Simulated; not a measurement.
# Magnetic order in a calculation of CrN

CrN (space group C2/m, No. 12). Collinear spins, PBEsol+U. Red arrows stand for moments up, blue ones for moments down; the arrows' direction in space is only a way to draw them. Other atoms are drawn small. Thin lines mark a cell that repeats in the calculation.

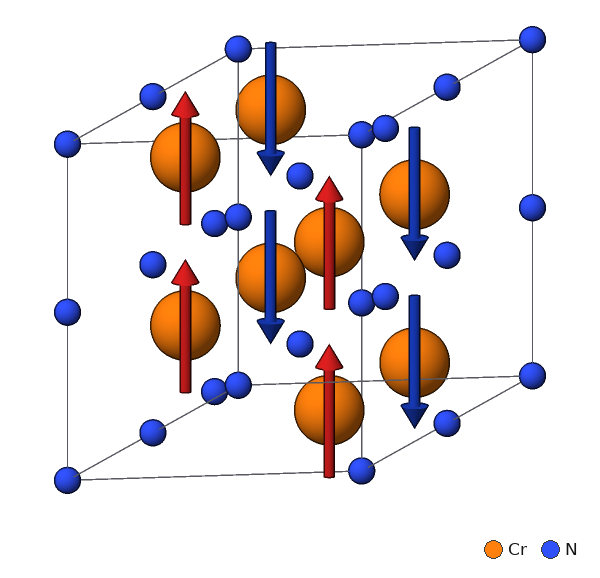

The Cr atoms carry 2.46 μB each, as the program attributes them to the atoms. Counted once each, as many moments point up as down, so the order is antiferromagnetic. Seen from any one Cr atom, the one Cr at 2.80 Å is parallel; of the 4 Cr at 2.90 Å, 2 are parallel and 2 antiparallel; of the 5 Cr at 2.96 Å, 2 are parallel and 3 antiparallel. One run doesn't tell whether another order has a lower energy.

Cost of the run (SCF, PBEsol+U, spin-polarised, CrN, 16 atoms, k-mesh 11×6×6, cutoff 420 eV): 83 s of wall time on 4 threads of Arm Neoverse V2, shared host.
